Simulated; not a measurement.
## Single-point calculation, with input and output: CH₂BrF₂ (charge −1)

CH₂BrF₂, charge −1, SMILES [Br-].FCF, computed with RKS PBE0-D4/def2-TZVPPD.

The geometry: rigid move from PBE0-D4/def2-TZVPD.

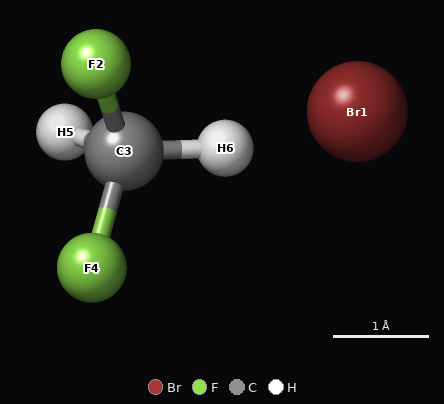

Figure 1. The structure (ball-and-stick view, seen at a tilt; atoms are numbered from 1 in the order of the input). Bond lengths as drawn: C–F 1.37 Å and C–H 1.09 Å.

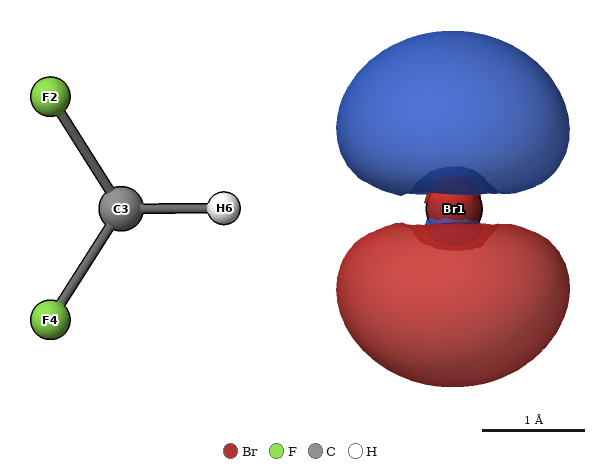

Figure 2. The HOMO−1 at ±0.15 Å⁻³ᐟ² (blue and red are the two phases), seen face on. Its energy is −1.65 eV.

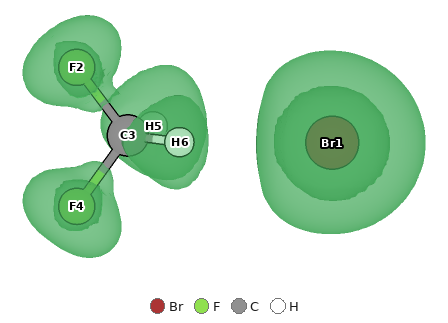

Figure 3. Isosurface of the ELF at 0.75 (green), seen at a tilt. Only the valence region is drawn (cores and ρ < 0.01 e/Å³ removed). Values along the shortest contacts: Br1···H6 (2.39 Å): the ELF is only about 0.15 between them; a non-bonded, intermolecular contact. C–F (1.37 Å): the ELF peaks at about 0.85 between the atoms, which marks a shared but strongly polarised pair.

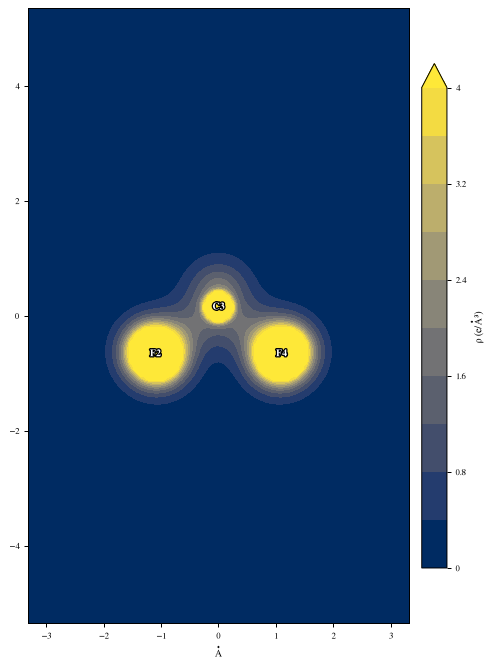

Figure 4. Total electron density on the plane of atoms F2, C3 and F4. The section cuts through F and C sites. C–F (1.37 Å): ρ at the midpoint is about 2.2 e/Å³, with its minimum of 1.7 e/Å³ about 0.5 Å from C.

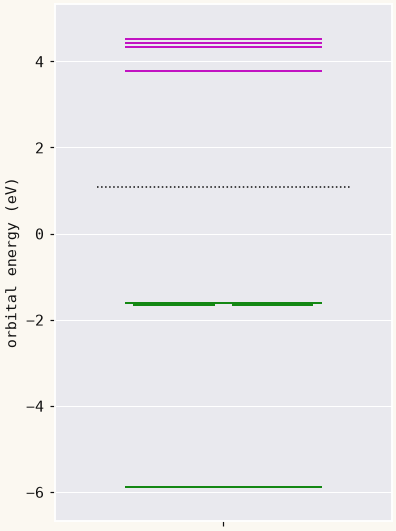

Figure 5. Orbital energies near the frontier; the dotted line parts filled from empty levels, and levels within 0.02 eV of each other stand side by side. Highest filled −1.62 eV, lowest empty 3.77 eV, 5.39 eV apart.

The input that produced these results follows, with the program's output.

### Input file
```yaml
crystal:
  periodic: [false, false, false]
  atoms:
    - {symbol: Br, position_ang: [0.119704, -0.005944, -3.026438]}
    - {symbol: F, position_ang: [0.289703, 1.095355, 1.013201]}
    - {symbol: C, position_ang: [-0.036551, 0.000854, 0.262925]}
    - {symbol: F, position_ang: [0.262919, -1.099049, 1.016464]}
    - {symbol: H, position_ang: [-1.113296, 0.013726, 0.081780]}
    - {symbol: H, position_ang: [0.529788, -0.007449, -0.671767]}
basis:
  gaussian: {orbitals: "def2-TZVPPD.json"}
total_charge: -1
hamiltonian: {xc: pbe0, dispersion: d4}
output: {orbitals: {seedname: orbitals}}
```

Command:
```bash
dft run in.yaml --threads 4 --pin off --events-out ev --progress --plain --max-ram 9574MiB
```

### What the program printed
```
Functional definition: PBE0
  name "PBE0"
  cite "Adamo & Barone, J. Chem. Phys. 110, 6158 (1999) doi:10.1063/1.478522"
  cite "Perdew, Burke & Ernzerhof, Phys. Rev. Lett. 77, 3865 (1996) doi:10.1103/PhysRevLett.77.3865"
  parent pbe
  parameter a = 0.25
  parameter kappa = 0.804
  parameter beta = 0.06672455060314922
  exchange = (1 - a)*pbe_x(kappa = kappa, mu = beta*pi^2/3) + a*exact_x
  correlation = pbe_c(beta = beta)
1158 factors; their error is unknown
mean field evaluation 1: about -76538.6255 eV, gradient 2.6e1 eV
mean field evaluation 2: about -76538.6457 eV, gradient 3.1e1 eV
mean field evaluation 4: about -76540.1457 eV, gradient 1.3e0 eV
mean field evaluation 8: about -76540.4785 eV, gradient 6.0e-2 eV
mean field -76540.47854781 eV, -2812.8107056324 hartree, gradient 8.0e-5 eV, S^2 0.000000; 0 other end points of the search recorded, 0 dependent functions left out
reference -76540.47859242 eV, -2812.8107072718 hartree; 31, 31 occupied and 177, 177 virtual orbitals, 1158 factors
Total energy: -76540.54435847 eV, -2812.8131241296 hartree
```

### Key numbers

| quantity | value |
| --- | --- |
| outcome | converged |
| total energy | −76540.5444 eV |
| mean-field energy | −76540.4786 eV |
| dispersion energy | −0.0658 eV |
| SCF solution under orbital rotations | stable |
| HOMO | −1.62 eV |
| LUMO | 3.77 eV |
| hardware | 4 threads of AMD EPYC, 31 GiB of memory available, shared host |
| wall time | 0.85 s (CPU time 3 s) |
| peak memory | 0.49 GiB |
